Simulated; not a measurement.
# TiO₂: does the functional matter for S of electrons?

TiO₂ in the tetragonal space group P4₂/mnm, with a = 4.592 Å and c = 2.939 Å. The same cell, computed in the unnamed code with PBEsol and r²SCAN; rigid bands, constant relaxation time.

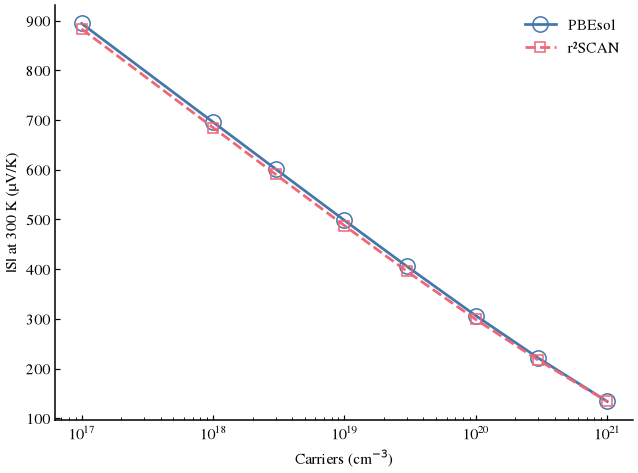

| functional | gap (eV) | |S| at 10²⁰ cm⁻³ (µV/K) |
| --- | --- | --- |
| PBEsol | 1.87 | 306 |
| r²SCAN | 2.24 | 299 |

The gap ranges from 1.87 to 2.24 eV, but |S| of electrons at 10²⁰ cm⁻³ differs by only 8 µV/K: with one kind of carrier S depends on the shape of its own band edge, not on the gap.

Wall times in the study that this comes from, which may hold more runs than are used here (unnamed code, TiO2, 12 atoms, cutoff 600 eV), all on 8 threads of Arm Neoverse V1, shared host:

| run | level | k-mesh | dense mesh | runs | wall time |
| --- | --- | --- | --- | --- | --- |
| SCF | PBEsol | 4×4×4 | – | 1 | 2.2 s |
| cell relaxation | PBEsol | 4×4×4 | – | 1 | 9.2 s |
| cell relaxation | PBEsol | 6×6×6 | – | 2 | 28 to 29 s each |
| SCF, dense-mesh levels and bands, from a saved state | PBEsol | 6×6×6 | 8×8×8 | 1 | 15 s |
| SCF and states at listed k-points, from a saved state | PBEsol | 6×6×6 | – | 1 | 21 s |
| SCF | r2SCAN | 6×6×6 | – | 1 | 12 s |
| SCF, dense-mesh levels and bands, from a saved state | r2SCAN | 6×6×6 | 8×8×8 | 1 | 19 s |
| SCF and states at listed k-points, from a saved state | r2SCAN | 6×6×6 | – | 1 | 27 s |

Each time is that of one step. Some steps read the files of earlier runs, which need not all be listed here.
